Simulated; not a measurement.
# Quasiparticle gap of BiOCl (P4/nmm)

How far does one-shot GW move the HSE06 gap of BiOCl (P4/nmm)?

Method: HSE06, then G0W0 on it, plane waves, PAW.

**Experimental background.**

- Gap 3.44 eV: optical gap from Tauc plot; UV-vis diffuse reflectance; powder (hydrothermal powder) (“Synergistic Piezo-Photocatalysis of BiOCl/NaNbO3 Heterojunction Piezoelectric Composite for High-Efficient Organic Pollutant Degradation”, 2022, pmc:8839476).

- Gap 3.36 eV: optical gap from Kubelka-Munk/Tauc analysis; UV-vis diffuse reflectance; powder (solvothermal hierarchical microspheres made without additive) (“Hydrothermal Crystallization of Bismuth Oxychlorides (BiOCl) Using Different Shape Control Reagents”, 2021, pmc:8123882).

Most raw output is cut from this account.

In doubt: masses and optical values from hybrid runs of this build are listed as unsure (step 3), which bears on the screening that GW takes from such a start.

## (1) The starting structure

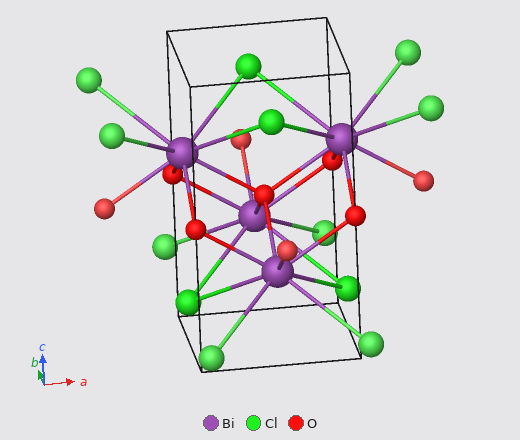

Start, viewed slightly off an axis; bismuth purple, chlorine green, oxygen red. Some periodic images of atoms are drawn too.

The cell and positions come from the Crystallography Open Database and are kept as given unless a step says otherwise. Spin-orbit coupling is left out unless a step names it.

## (2) HSE06 levels on the mesh and at the corners of the zone

HSE06 mixes in a quarter of exact exchange at short range. Exchange couples all pairs of k points, which makes a full band path dear, so levels are read on the mesh and at chosen points.

This step: DFT, HSE06, plane waves, PAW; PAW set soft_1.

File input.yaml:

```yaml
crystal:
  lattice:
    - [3.88551, 0.0, 0.0]
    - [0.0, 3.88551, 0.0]
    - [0.0, 0.0, 7.3489]
  atoms:
    - { symbol: Bi, position: [0.5, 0.0, 0.32904] }
    - { symbol: Bi, position: [0.0, 0.5, 0.67096] }
    - { symbol: Cl, position: [0.0, 0.5, 0.1472] }
    - { symbol: Cl, position: [0.5, 0.0, 0.8528] }
    - { symbol: O, position: [0.0, 0.0, 0.5] }
    - { symbol: O, position: [0.5, 0.5, 0.5] }
kpoints:
  mp_grid: { grid: [4, 4, 2] }
  band_path:
    path:
      - [0.0, 0.0, 0.0]
      - [0.0, 0.5, 0.0]
      - [0.5, 0.5, 0.0]
      - [0.0, 0.0, 0.5]
      - [0.0, 0.5, 0.5]
      - [0.5, 0.5, 0.5]
      - [0.0, 0.4, 0.5]
    npoints: 1
hamiltonian:
  xc: hse06
  pseudopotentials: { kind: paw, paw: { folder: soft_1 } }
scf:
  occupations: { method: fixed }
  n_extra_bands: 6
output:
  eigenvalues: true
  write_density: true
  write_potential: true
  elf: true
  volumetric_format: npy
```

Started as:

```sh
$ dft run input.yaml --threads 4 --pin off --max-ram 138240MiB --backend cuda --events-out ev --progress --plain --runs-dir out --devices 1 --max-vram 26GiB
```

The job ended after 14 s (1 × NVIDIA H100 80GB HBM3 (shared by 3 runs) with 4 threads of AMD EPYC 7R13 (Zen 3), shared host; peak memory 1.2 GiB; 16 s of CPU time).

Numbers from this step:

| Property | Result |
| --- | --- |
| gap | 3.604 eV |
| valence top at | k = (0.000, 0.400, 0.500) |
| conduction bottom at | Z |
| least direct gap | 4.134 eV |
| exact-exchange fraction | 0.25 |

The gap is indirect, with the least direct gap 0.53 eV higher.

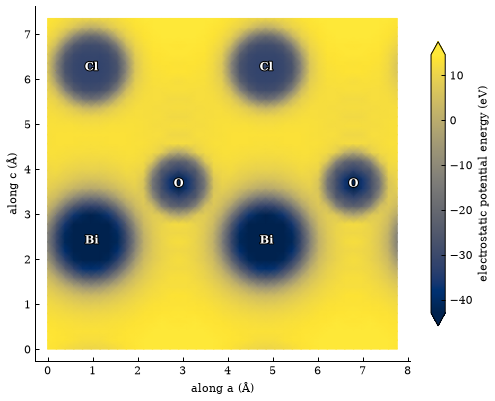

Electrostatic potential energy in the ac plane at fractional y = 0.000, with atoms of Bi and Cl and O within 0.2 Å of it. With pseudopotentials it is smooth inside the atoms' cores, unlike the true potential. The map starts off the cell's origin, so that atoms lie inside it.

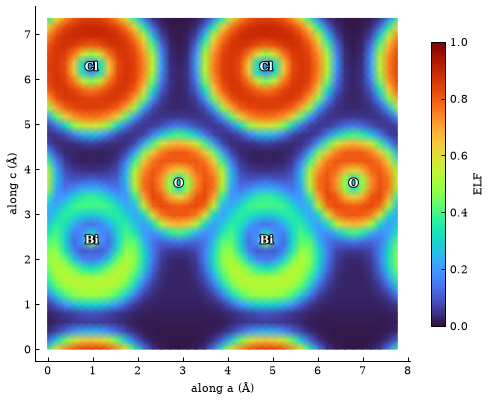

ELF in the ac plane at fractional y = 0.000, with atoms of Bi and Cl and O within 0.2 Å of it. It is the smooth field of the valence electrons, not physical close to the nuclei. The map starts off the cell's origin, so that atoms lie inside it.

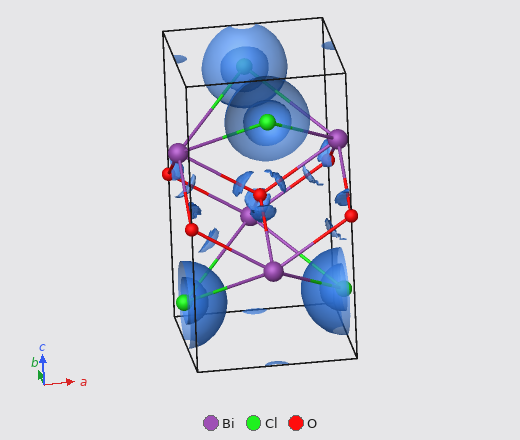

Surface of ELF = 0.82.

## (3) The quasiparticle correction

G0W0 replaces the xc potential by the self-energy, built once from these orbitals. Only a window of levels is corrected, while the sums run over the empty bands that the input names. This step takes hard PAW files.

This step: G0W0 on HSE06, plane waves, PAW.

File input.yaml:

```yaml
crystal:
  lattice:
    - [3.88551, 0.0, 0.0]
    - [0.0, 3.88551, 0.0]
    - [0.0, 0.0, 7.3489]
  atoms:
    - { symbol: Bi, position: [0.5, 0.0, 0.32904] }
    - { symbol: Bi, position: [0.0, 0.5, 0.67096] }
    - { symbol: Cl, position: [0.0, 0.5, 0.1472] }
    - { symbol: Cl, position: [0.5, 0.0, 0.8528] }
    - { symbol: O, position: [0.0, 0.0, 0.5] }
    - { symbol: O, position: [0.5, 0.5, 0.5] }
kpoints:
  mp_grid: { grid: [6, 6, 4] }
hamiltonian:
  xc: hse06
  pseudopotentials: { kind: paw, source: dft }
scf:
  occupations: { method: fixed }
gw:
  n_empty_bands: 659
  ecut_chi: 190.0
  qp_bands: [v2, c2]
  qp_kpoints: band_edges
  screening: { model: contour_deformation }
```

The job ended after 7.7 min (1 × NVIDIA H100 80GB HBM3 (shared by 3 runs) with 4 threads; peak memory 12 GiB; 16 min of CPU time).

Numbers from this step:

```yaml
bands_summed: 695
rpa_eps_infinity_on_this_mesh_eigenvalues: 4.014, 4.932, 4.932
plane_waves_in_the_screening_matrix: 669
q_points_in_the_mesh: 144
g0w0_gap_on_the_mesh: 4.119 eV
k_of_the_valence_top: 0, 0.3333, -0.5
k_of_the_conduction_bottom: 0, 0, -0.5
starting_gap_on_the_mesh: 3.662 eV
z_at_the_valence_top: 0.7922
z_at_the_conduction_bottom: 0.8395
least_direct_g0w0_gap_on_the_computed_points: 4.416 eV
```

The gap on the mesh goes from 3.66 eV to 4.12 eV, a correction of +0.46 eV. Between the two edge states, bare exchange in place of the xc potential would open the gap by 6.15 eV, and correlation takes back 5.69 eV. The start differs from the 3.60 eV found before because this mesh misses an edge (the files differ too).

Limits: finite bands, cutoff and mesh; no spin-orbit coupling. v1 is the top filled band, c1 the lowest empty one. Levels before and after the correction, in eV, zero at the valence-band top of each column:

```tsv
	conduction bottom	valence top
HSE06	3.66	0.00
G0W0	4.12	0.00
```

```tsv
	level	occupation	energy (eV)
HSE06	(0 0 -0.5) v2	2	-0.490
HSE06	(0 0 -0.5) v1	2	-0.476
HSE06	(0 0 -0.5) c1	0	3.662
HSE06	(0 0 -0.5) c2	0	4.128
HSE06	(0 0.333 -0.5) v2	2	-0.596
HSE06	(0 0.333 -0.5) v1	2	0.000
HSE06	(0 0.333 -0.5) c1	0	5.763
HSE06	(0 0.333 -0.5) c2	0	5.895
G0W0	(0 0 -0.5) v2	2	-0.297
G0W0	(0 0 -0.5) v1	2	-0.711
G0W0	(0 0 -0.5) c1	0	4.119
G0W0	(0 0 -0.5) c2	0	4.550
G0W0	(0 0.333 -0.5) v2	2	-0.617
G0W0	(0 0.333 -0.5) v1	2	0.000
G0W0	(0 0.333 -0.5) c1	0	6.285
G0W0	(0 0.333 -0.5) c2	0	6.461
```

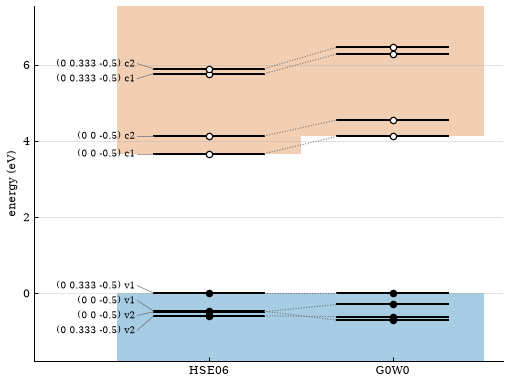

Levels before and after the correction. Shaded: valence and conduction bands. Filled marks are occupied levels, open marks empty ones.

How the two edges are built up, in eV (the quasiparticle level is the starting level plus Σx plus Σc less Vxc):

```tsv
run	edge	start	Σx	Σc	Vxc	Z	QP
G0W0	valence top	8.06	-22.32	2.15	-19.87	0.79	7.76
G0W0	conduction bottom	11.72	-9.52	-3.55	-13.22	0.84	11.88
```

For a hybrid start, Vxc holds its share of exact exchange.

The mesh misses an edge: the HSE06 gap is 3.66 eV on it and 3.60 eV over the chosen points and its own mesh together. Taking the shift of +0.46 eV as rigid gives 4.06 eV for the zone.

## (4) Summary of results

```
HSE06 gap                            : 3.60 eV, indirect
G0W0 gap on the mesh                 : 4.12 eV, from k = (0.000, 0.333, -0.500) to k = (0.000, 0.000, -0.500)
G0W0 gap over the zone (rigid shift) : 4.06 eV
GW settings                          : 6×6×4 mesh, 659 empty bands, screening to 190 eV, hard PAW files
known limits                         : not at the basis limit; no spin-orbit coupling
```

**Reading.** The correction moves the gap on the mesh from 3.66 eV to 4.12 eV (+0.46 eV): the valence edge shifts by −0.30 eV and the conduction edge by +0.15 eV on the run's own scale. Z is 0.79 and 0.84 at the edges, as usual for well-defined quasiparticles. The GW step took 7.7 min, about 34 times the 14 s of the HSE06 step. Bands and cutoff are finite, so the gap is not at the basis limit. The miss can reach some tenths of an eV and take either sign; the mesh is an error of its own. Against experiment, by G0W0@HSE06: the gap of 4.06 eV lies +0.62 eV from the measured 3.44 eV (optical, 2022); the gap of 4.06 eV lies +0.70 eV from the measured 3.36 eV (optical, 2021). An exciton line or allowed optical edge lies below the quasiparticle gap by the binding energy; a forbidden edge can push the onset above it. The calculation has static nuclei and no excitons; a measured gap holds zero-point and thermal motion, which mostly lowers it. With atoms this heavy the missing spin-orbit coupling can matter too. Where an edge is built on 6p states of lead, bismuth or thallium, scalar-relativistic gaps usually stand too wide, by a few tenths to over one eV.

[Paths, hosts, dates, memory and timing lines, banners, echoed tables and standing remarks are left out of the program output.]

[Logs are printed without paths, hosts, clocks, repeated set-up lines and the standing remarks that a program may print on its own settings, such as how far it seeks lower states.]

[Runs of the session that timed out or met a known fault of the program may be left out.]

[Cells called generated may have been cut or substituted from an entry of the Crystallography Open Database or the Materials Project.]

[Hosts, paths, dates, database ids (printed as entryN), source tags and the programs' standing remarks are cut or masked in the printed files.]
